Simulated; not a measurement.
# BSiHClF: single-point calculation

BSiHClF, computed with RKS B3LYP-D4/def2-TZVPP.

The geometry comes from this level: PBE0-D4/def2-TZVP.

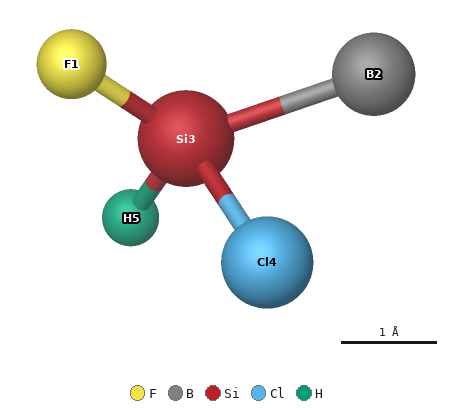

*The input geometry (ball-and-stick view, seen at an oblique angle; atoms are numbered from 1 in the order of the input).*

Bond lengths as drawn: B–Si 2.11 Å, Cl–Si 2.10 Å, F–Si 1.59 Å and H–Si 1.48 Å.

Input
```yaml
crystal:
  periodic: [false, false, false]
  atoms:
    - {symbol: F, position_ang: [-0.407858, 2.205561, 0.903761]}
    - {symbol: B, position_ang: [-0.284798, -0.985580, 0.624322]}
    - {symbol: Si, position_ang: [0.160269, 0.992638, 0.038331]}
    - {symbol: Cl, position_ang: [-1.343100, 0.324214, -1.259837]}
    - {symbol: H, position_ang: [1.260594, 1.528743, -0.800967]}
basis:
  gaussian: {orbitals: def2-TZVPP}
hamiltonian: {xc: {name: B3LYP}, dispersion: d4}
```

Launched with:
```bash
dft run in.yaml --threads 2 --pin off --events-out ev --progress --plain --max-ram 4352MiB
```

What the program printed
```
Functional definition: B3LYP
  name "B3LYP"
  cite "Stephens, Devlin, Chabalowski & Frisch, J. Phys. Chem. 98, 11623 (1994) doi:10.1021/j100096a001"
  cite "Becke, Phys. Rev. A 38, 3098 (1988) doi:10.1103/PhysRevA.38.3098"
  cite "Lee, Yang & Parr, Phys. Rev. B 37, 785 (1988) doi:10.1103/PhysRevB.37.785"
  cite "Vosko, Wilk & Nusair, Can. J. Phys. 58, 1200 (1980) doi:10.1139/p80-159"
  parameter a0 = 0.2
  parameter ax = 0.72
  parameter ac = 0.81
  exchange = (1 - a0 - ax)*slater_x + ax*b88_x + a0*exact_x
  correlation = (1 - ac)*vwn_rpa_c + ac*lyp_c
988 factors; their error is unknown
mean field evaluation 1: about -23809.5373 eV, gradient 3.4e1 eV
mean field evaluation 2: about -23806.5149 eV, gradient 5.9e1 eV
mean field evaluation 4: about -23811.2590 eV, gradient 1.4e0 eV
mean field evaluation 8: about -23811.3045 eV, gradient 2.7e-2 eV
mean field evaluation 16: about -23811.3045 eV, gradient 3.0e-5 eV
mean field -23811.30447439 eV, -875.0492995521 hartree, gradient 3.0e-5 eV, S^2 0.000000; 0 other end points of the search recorded, 0 dependent functions left out
reference -23811.30470932 eV, -875.0493081855 hartree; 23, 23 occupied and 137, 137 virtual orbitals, 988 factors
Total energy: -23811.53076048 eV, -875.0576154123 hartree
```

Summary

- outcome: converged
- total energy: −23811.5308 eV
- mean-field energy: −23811.3047 eV
- dispersion energy: −0.2261 eV
- SCF solution under orbital rotations: stable
- hardware: 2 threads of Arm Neoverse N1, 23 GiB of memory available, shared host
- wall time: 3.6 s (CPU time 6.9 s)
- peak memory: 0.32 GiB
